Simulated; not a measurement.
# Neighbours in Ba, shell by shell

Ba, cubic, space group Pm3̄m (No. 221), with a = 3.813 Å. The picture shows the structure after relaxing cell and atoms with PBEsol.

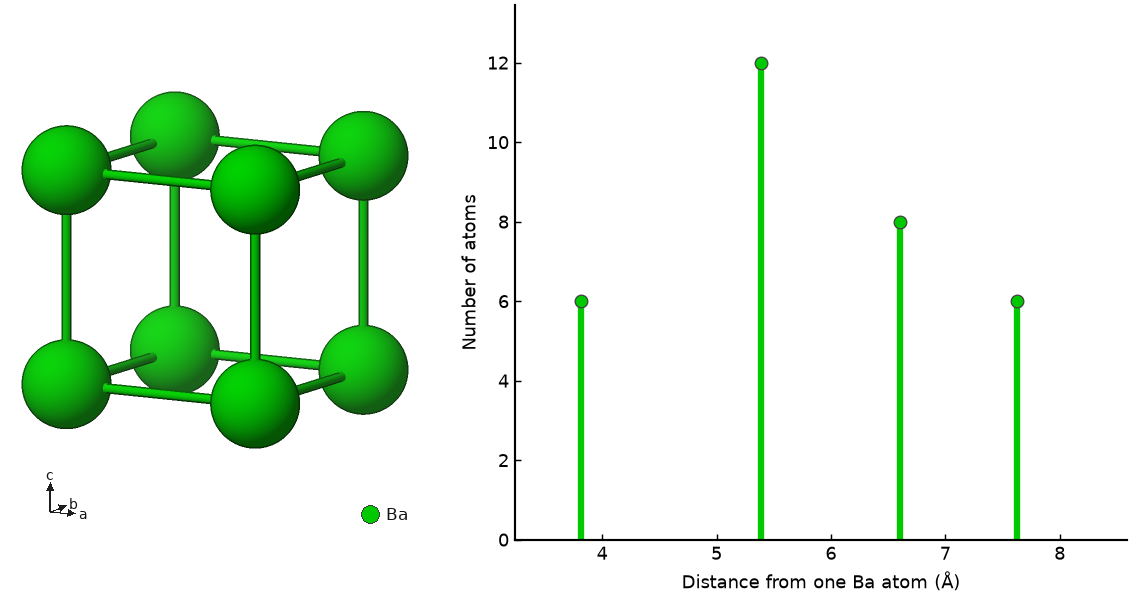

Counting outward from one Ba, the atoms come in shells: 6 Ba at 3.81 Å, 12 Ba at 5.39 Å, 8 Ba at 6.60 Å and 6 Ba at 7.63 Å. These are the distances at which a pair distribution function of the crystal peaks.

| distance (Å) | element | atoms |
| --- | --- | --- |
| 3.813 | Ba | 6 |
| 5.392 | Ba | 12 |
| 6.604 | Ba | 8 |
| 7.626 | Ba | 6 |

This is not the usual form of Ba, which has the space group Im3̄m.

The run (cell relaxation, PBEsol, Ba, 1 atom, k-mesh 12×12×12, cutoff 420 eV) took 8.4 s on 4 threads of Intel Xeon 6975P-C (Granite Rapids), shared host.
